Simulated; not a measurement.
## Single-point calculation of BP

- system: BP (4 atoms in the cell)
- method: DFT, PBEsol, plane waves, PAW, spin-polarised

The structure derives from a Materials Project entry.

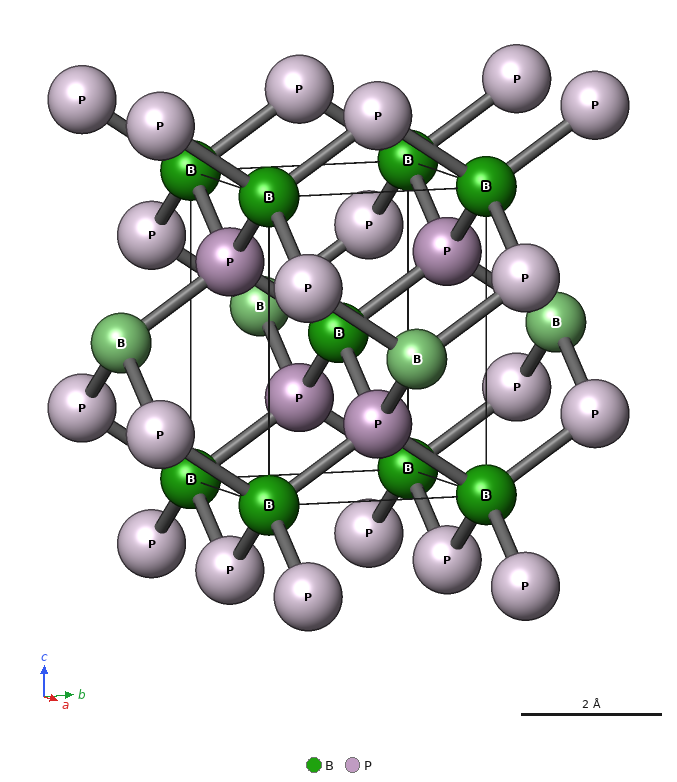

*The structure (ball-and-stick view of the cell of the calculation, set on other vectors, seen slightly off an axis; neighbours outside the cell are drawn fainter).*

### Input file
```yaml
crystal:
  lattice:
    - [2.3618052886, 2.3618052886, 0.0]
    - [-2.2585098093, 2.2585098093, 0.0]
    - [0.0, 0.0, 4.472074433]
  atoms:
    - { symbol: B, position: [0.0, 0.0, -0.0018694955], spin: 1.0 }
    - { symbol: B, position: [0.5, 0.5, 0.4981305045], spin: 2.0 }
    - { symbol: P, position: [0.5, 0.0, 0.7518694955], spin: 1.0 }
    - { symbol: P, position: [0.0, 0.5, 0.2518694955], spin: 2.0 }
basis:
  ecutwfc: 420
  xc_grid: 2
kpoints:
  mp_grid: { grid: [8, 8, 6] }
hamiltonian:
  xc: pbesol
scf:
  occupations: { method: gaussian, width: 0.02 }
output:
  forces: true
  eigenvalues: true
  stress: true
magnetization:
  spin_polarized: true
```

Machine: 1 thread of Intel Xeon (Granite Rapids), 12 GiB of memory available, shared host.

Launched with:
```bash
dft run input.yaml --threads 1 --pin off --max-ram 2560MiB --backend cpu --events-out ev --progress --plain --runs-dir out
```

### The program's output
```
Engine: dft, x86_64-unknown-linux-gnu
Pseudopotentials: kind: paw
Pseudopotential: B, paw, valence charge 3, recommended cutoff 420 eV (normal), B.paw
Pseudopotential: P, paw, valence charge 5, recommended cutoff 420 eV (normal), P.paw
Functional definition: PBEsol
  exchange = pbesol_x
  correlation = pbesol_c
Crystal: 4 atoms, lattice volume = 47.710 Å³
Basis set: ecut = 420 eV, 947 PW (Γ), exchange–correlation on 48×48×60 points (8 copies of the dense FFT grid, shifted against one another)
Bands: 15, of which v1, the nominal top of the filled ones, is band 8 counted from 1 (7 counted from 0)
Symmetry: 4 space group operations
Space group: Pmm2 (ITA 25), of the structure as read, at distance tolerance 3.6e-5 Å
Magnetic group: BNS 25.57 (UNI 155), of the structure as read, at distance tolerance 3.6e-5 Å
k-points: 100 of 384 (time reversal used)
Non-local potential: B, projectors of the file, l = 0: 2, l = 1: 2, l = 2: 1
Non-local potential: P, projectors of the file, l = 0: 2, l = 1: 2, l = 2: 2
PAW form: soft (Blöchl's): semilocal exchange-correlation on the pseudo side does not see the compensation charge
PAW frozen core: B, regenerated for the run's functional, and the local potential with it (the file was generated under x = pbe(κ = 0.804, μ = 0.2195149727645171), c = pbe(β = 0.06672455060314922))
PAW frozen core: P, regenerated for the run's functional, and the local potential with it (the file was generated under x = pbe(κ = 0.804, μ = 0.2195149727645171), c = pbe(β = 0.06672455060314922))
PAW one-centre angular grid: B, 110 points (default); XC on 64 Gauss nodes
PAW one-centre angular grid: P, 110 points (default); XC on 64 Gauss nodes
Initial density: superposition of atomic densities (chi_scale 0.1, normalization cell)
Starting moments: Σ|m| = 6 μB on 4 of 4 sites
Initial wavefunctions: pseudopotential atomic-orbital guess
Functional: x = pbesol(κ = 0.804, μ = 0.12345679012345678), c = pbesol(β = 0.046)
SCF iter   1: F=—  HF=-1785.115844 eV  |F-HF|=—  |Δ(HF+E_count)|=         —  Δρ=9.27e-2 (↑7.42e-2 ↓9.27e-2)  dr2=3.55e0  dr2_m=2.32e0  M=0.041 μB ∫|m|=0.335 μB  β_m=0.30  ethr=3.10e-3  ⟨swp⟩=7.1  Hψ=20219  notcnv=0
preconditioner: auto → none  [insulator: Δε(μ)=0.027 eV  Ē_g=12.256 eV  σ=0.020 eV  W_gap=0.62  n_scr=6 (ndim 8)  ℏωp=21.5 eV  f_vac=0.000  D(μ)=0.54/eV (n_scr^D=2)  ε∞_Penn≈4.1]
SCF iter   2: F=—  HF=-1785.815532 eV  |F-HF|=—  |Δ(HF+E_count)|=   7.00e-1  Δρ=6.21e-2 (↑5.05e-2 ↓6.21e-2)  dr2=8.59e-1  dr2_m=1.17e0  M=0.019 μB ∫|m|=0.232 μB  β_m=0.30  ethr=3.10e-3  ⟨swp⟩=3.1  Hψ=7094  notcnv=0  defer=400
SCF iter   3: F=—  HF=-1786.344060 eV  |F-HF|=—  |Δ(HF+E_count)|=   5.29e-1  Δρ=3.86e-2 (↑3.60e-2 ↓3.86e-2)  dr2=8.45e-2  dr2_m=5.80e-1  M=0.016 μB ∫|m|=0.170 μB  β_m=0.30  ethr=3.10e-3  ⟨swp⟩=2.5  Hψ=5051  notcnv=0  defer=400
SCF iter   4: F=—  HF=-1786.700905 eV  |F-HF|=—  |Δ(HF+E_count)|=   3.57e-1  Δρ=2.57e-2 (↑2.57e-2 ↓2.57e-2)  dr2=2.83e-3  dr2_m=2.87e-1  M=0.009 μB ∫|m|=0.133 μB  β_m=0.30  ethr=5.28e-4  ⟨swp⟩=3.0  Hψ=5324  notcnv=0  defer=403
SCF iter   5: F=—  HF=-1786.887628 eV  |F-HF|=—  |Δ(HF+E_count)|=   1.87e-1  Δρ=1.83e-2 (↑1.83e-2 ↓1.81e-2)  dr2=8.80e-4  dr2_m=1.45e-1  M=0.001 μB ∫|m|=0.105 μB  β_m=0.30  ethr=1.77e-5  ⟨swp⟩=3.1  Hψ=5655  notcnv=0  defer=403
SCF iter   6: F=—  HF=-1786.981119 eV  |F-HF|=—  |Δ(HF+E_count)|=   9.35e-2  Δρ=1.29e-2 (↑1.29e-2 ↓1.28e-2)  dr2=3.02e-5  dr2_m=7.24e-2  M=0.000 μB ∫|m|=0.082 μB  β_m=0.30  ethr=5.50e-6  ⟨swp⟩=2.0  Hψ=5354  notcnv=0  defer=404
SCF iter   7: F=—  HF=-1787.027792 eV  |F-HF|=—  |Δ(HF+E_count)|=   4.67e-2  Δρ=9.13e-3 (↑9.11e-3 ↓9.13e-3)  dr2=3.58e-6  dr2_m=3.64e-2  M=0.000 μB ∫|m|=0.065 μB  β_m=0.30  ethr=1.88e-7  ⟨swp⟩=3.3  Hψ=6416  notcnv=0  defer=404
Mixer restart at iter 7: flushing history
spin-set hold released at iteration 7 (site moments contracting): the magnetisation degrees of freedom join the quasi-Newton model from the next iteration; the mixer history was flushed
SCF iter   8: F=—  HF=-1787.051222 eV  |F-HF|=—  |Δ(HF+E_count)|=   2.34e-2  Δρ=6.49e-3 (↑6.48e-3 ↓6.49e-3)  dr2=2.54e-6  dr2_m=1.84e-2  M=0.000 μB ∫|m|=0.051 μB  β_m=0.65  ethr=2.24e-8  ⟨swp⟩=3.1  Hψ=5990  notcnv=0  defer=404
SCF iter   9: F=—  HF=-1787.075369 eV  |F-HF|=—  |Δ(HF+E_count)|=   2.41e-2  Δρ=4.52e-4 (↑4.52e-4 ↓4.00e-4)  dr2=2.50e-6  dr2_m=7.93e-5  M=0.000 μB ∫|m|=0.011 μB  β_m=0.82  ethr=1.59e-8  ⟨swp⟩=4.4  Hψ=8505  notcnv=0  defer=404
SCF iter  10: F=—  HF=-1787.075492 eV  |F-HF|=—  |Δ(HF+E_count)|=   1.23e-4  Δρ=1.83e-4 (↑1.05e-4 ↓1.83e-4)  dr2=7.56e-6  dr2_m=8.95e-6  M=0.000 μB ∫|m|=0.004 μB  β_m=0.91  ethr=1.56e-8  ⟨swp⟩=3.4  Hψ=5832  notcnv=0  defer=404
SCF iter  11: F=—  HF=-1787.075516 eV  |F-HF|=—  |Δ(HF+E_count)|=   2.46e-5  Δρ=1.06e-4 (↑1.06e-4 ↓6.86e-5)  dr2=3.50e-5  dr2_m=3.15e-7  M=0.000 μB ∫|m|=0.001 μB  β_m=0.91  ethr=1.56e-8  ⟨swp⟩=3.1  Hψ=5197  notcnv=0  defer=404
SCF iter  12: F=—  HF=-1787.075507 eV  |F-HF|=—  |Δ(HF+E_count)|=   9.70e-6  Δρ=1.92e-5 (↑1.92e-5 ↓8.30e-6)  dr2=6.76e-7  dr2_m=2.49e-8  M=0.000 μB ∫|m|=0.000 μB  β_m=0.74  ethr=1.56e-8  ⟨swp⟩=3.0  Hψ=4910  notcnv=0  defer=404
SCF iter  13: F=—  HF=-1787.075507 eV  |F-HF|=—  |Δ(HF+E_count)|=   1.89e-7  Δρ=7.63e-6 (↑5.15e-6 ↓7.63e-6)  dr2=1.50e-8  dr2_m=1.67e-8  M=0.000 μB ∫|m|=0.000 μB  β_m=0.82  ethr=6.25e-10  ⟨swp⟩=10.1  Hψ=18821  notcnv=0
SCF iter  14: F=—  HF=-1787.075507 eV  |F-HF|=—  |Δ(HF+E_count)|=   2.64e-8  Δρ=1.90e-6 (↑1.63e-6 ↓1.90e-6)  dr2=6.93e-9  dr2_m=7.29e-10  M=0.000 μB ∫|m|=0.000 μB  β_m=0.68  ethr=9.39e-11  ⟨swp⟩=4.0  Hψ=7708  notcnv=0
SCF iter  15: F=—  HF=-1787.075507 eV  |F-HF|=—  |Δ(HF+E_count)|=   1.23e-9  Δρ=6.24e-7 (↑6.24e-7 ↓5.24e-7)  dr2=1.79e-10  dr2_m=1.29e-10  M=0.000 μB ∫|m|=0.000 μB  β_m=0.69  ethr=4.33e-11  ⟨swp⟩=3.1  Hψ=6942  notcnv=0
SCF iter  16: F=—  HF=-1787.075507 eV  |F-HF|=—  |Δ(HF+E_count)|=  1.48e-10  Δρ=2.69e-7 (↑2.00e-7 ↓2.69e-7)  dr2=2.16e-11  dr2_m=2.20e-11  M=0.000 μB ∫|m|=0.000 μB  β_m=0.70  ethr=1.12e-12  ⟨swp⟩=2.1  Hψ=5418  notcnv=0
SCF iter  17: F=-1787.075507 eV  HF=-1787.075507 eV  |F-HF|=2.05e-12  |Δ(HF+E_count)|=  2.75e-11  Δρ=6.97e-8 (↑6.97e-8 ↓5.61e-8)  dr2=3.11e-13  dr2_m=1.70e-12  M=0.000 μB ∫|m|=0.000 μB  ethr=1.00e-12  ⟨swp⟩=2.0  Hψ=4725  notcnv=0
SCF 1 converged in 17 iterations: F = -1787.075507 eV  dr2 = 3.11e-13
  greatest PAW one-centre occupation: 0.770 electrons in one spin orbital (limit 2), on the P atom at site 2 (counted from 0), in its partial waves of l = 0
```

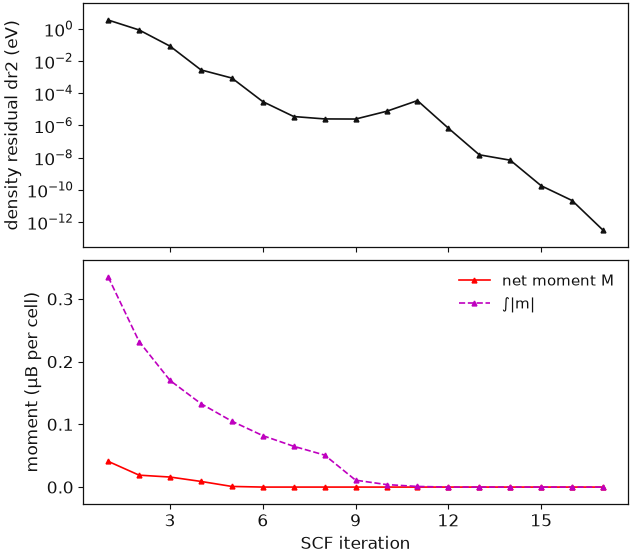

*Convergence of the self-consistent field: density residual dr2 and magnetic moment against the SCF iteration.*

The residual falls unevenly and jumps up by a factor of two or more 2 times on the way down. The net moment stays at 0.0 μB per cell, and ∫|m| falls to zero.

```
WARN: the starting moments were not kept: the SCF closed with an absolute magnetisation of 2.1e-6 μB, where they sum to 6 μB in size (4 sites). That is at most 0.1 of that sum. Measured as dr2_m measures the in/out step, that magnetisation stands 5.5e-13 eV from none, at or under the dr2_threshold of 1.0e-7 eV: it is no larger than a step whose dr2_m would equal this threshold. The system may hold no moment; this SCF shows only that its start led to no more than that. To try another start: raise the starting moments (crystal.atoms[].spin, magnetization.per_species, magnetization.initial_magnetization, or on a non-collinear deck that types none of these the spinor_matrix: blocks that start its atoms; where the total moment is fixed, keep their sum and leave initial_magnetization as it is; typed ones take the place of any that the run laid by itself, positive ones on a crystal's lanthanoids without a Hubbard term where scf.initial_density.shell_occupations: [] is typed) or, if the notice of its spin-set hold's release reads "site moments contracting" or "site moments show no strong build", lengthen the hold (scf.mixing.spin_hold: { on: { confirm: 4 } }). Each may lead to a state that holds a moment. A second SCF, from the converged charge density, with the starting moments and any scf.initial_density.shell_occupations laid on it anew, would have followed, and was not run: the deck does not ask for one (magnetization.retry_lost_moments is false, the default). To let it run, set magnetization.retry_lost_moments: true and run the deck again, where that key's refused combinations let it; where memory then withholds it, that run's warning says so.
SCF converged after 17 iterations
Magnetization: 0.0000 μB (8.0000 up, 8.0000 down)
Absolute magnetization: 0.0000 μB (∫|ρ↑−ρ↓|, with the PAW one-centre terms)
Spin contamination: 0.0000 ħ² per cell (⟨S²⟩ above its minimum at these occupations)
Per-site moments (μB) at R_I (Å): [(4.859820718131608e-7, 0.8081281764885019), (3.1473641446799566e-8, 0.8081281764885018), (-1.4357674485835655e-7, 0.8081281764885018), (-1.4871644262465777e-7, 0.8081281764885019)]
Free energy (F): -1787.075507 eV
Harris-Foulkes:  -1787.075507 eV  (|F-HF|=2.05e-12)
Internal energy: -1787.075507 eV  (E = F + TS)
E sigma→0 (E₀):  -1787.075507 eV
Fermi energy:    9.374400 eV
--- Per-component energies (eV) ---
  E_band       = 40.252246
  E_kinetic    = 240.702082
  E_local      = -138.227265  (includes V_loc(G=0)·N_el)
  E_nonlocal   = 90.160882
  E_hartree    = 33.982609
  E_xc         = -187.632388
  E_vxc        = -199.759288  (∫ρ·V_xc dr)
  E_paw        = -1259.123248  (= ΣΔE_a)
  E_vpaw       = -20.589385  (= ΣTr[D̂ρ^β])
  E_aug_tail   = 0.000000  (compensation charges beyond the density's cutoff)
  E_ewald      = -567.059794
  E_core_change = 0.121614  (= ΣΔE_core)
  E_smearing   = -0.000000  (= −TS)
  E_closure    = -0.000000  (closes the sum)
  Σ components = -1787.075507   (vs F -1787.075507, Δ=0.00e0)
--- Forces (eV/Å), atoms counted from 1 ---
  atom   1  B      0.00000000    -0.00000000     0.00000482
  atom   2  B      0.00000000    -0.00000000     0.00000722
  atom   3  P      0.00000000     0.00000000    -0.00000658
  atom   4  P      0.00000000     0.00000000    -0.00000512
  max |Σ_I F_I| component: 3.32e-7 eV/Å
--- Stress (GPa, compression-positive) ---
       -7.582750      -7.581088      -0.000000
       -7.581088      -7.582750       0.000000
       -0.000000       0.000000      -0.000295
  P = ⅓ Tr σ = -5.0553 GPa (-50.553 kbar)
--- Band table (eV; the first three rows and the last of 200) ---
  k-point 0 ↑: bands = ["-6.3605", "-1.4095", "0.6612", "4.3296", "5.0271", "8.7018", "9.0068", "9.1206", "9.6282", "10.5623", "11.9942", "12.0803", "12.7108", "16.0459", "20.0917"]
  k-point 1 ↑: bands = ["-6.1890", "-2.3643", "1.7853", "4.4946", "5.1850", "8.0108", "8.4372", "8.5385", "9.6726", "10.9803", "11.7834", "12.8691", "13.4270", "16.3554", "19.8609"]
  k-point 2 ↑: bands = ["-5.6781", "-3.7067", "3.6061", "4.9843", "5.6524", "6.8360", "7.1681", "7.3879", "9.9253", "11.1197", "12.1069", "14.5794", "14.9093", "15.7324", "18.3162"]
  k-point 99 ↓: bands = ["-1.3868", "-1.3868", "0.9296", "0.9296", "3.3397", "3.3397", "3.5037", "3.5037", "14.4894", "14.4894", "15.9000", "15.9000", "16.3662", "16.3662", "16.6365"]
```

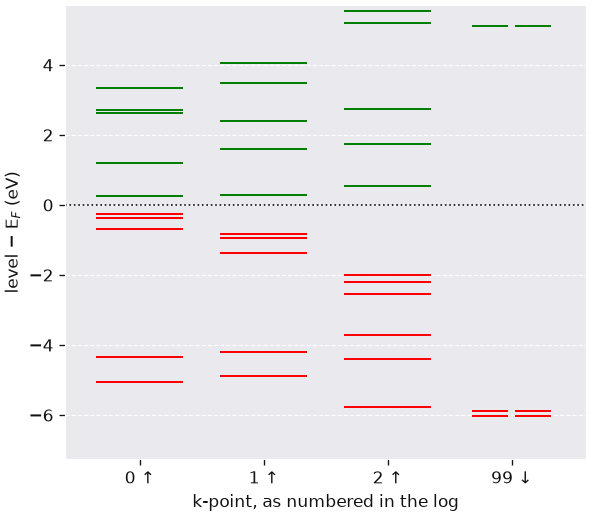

*Kohn–Sham levels near the Fermi level (dotted) at the few k-points that the log prints; levels within 0.02 eV of each other stand side by side.*

Among these points the highest filled and lowest empty levels are 0.51 eV apart, which is the gap on the mesh.

### Summary

| quantity | value |
| --- | --- |
| outcome | converged |
| space group (tolerance 0.01 Å) | Imm2 (44) |
| electrons treated | 16 |
| free energy | −1787.0755 eV |
| Fermi energy | 9.374 eV |
| gap on the k-point mesh | 0.51 eV |
| net moment of the cell | 0.00 μB |
| integrated absolute moment | 0.00 μB |
| pressure | −5.06 GPa |
| largest force (length of the vector) | under 0.001 eV/Å |
| wall time | 16 s |
| peak memory | 0.48 GiB |

### Notes

Settings chosen away from the usual ones: basis.xc_grid set to 2; magnetization set to {"spin_polarized": true}. Warnings of the run: some starting moments were not kept.
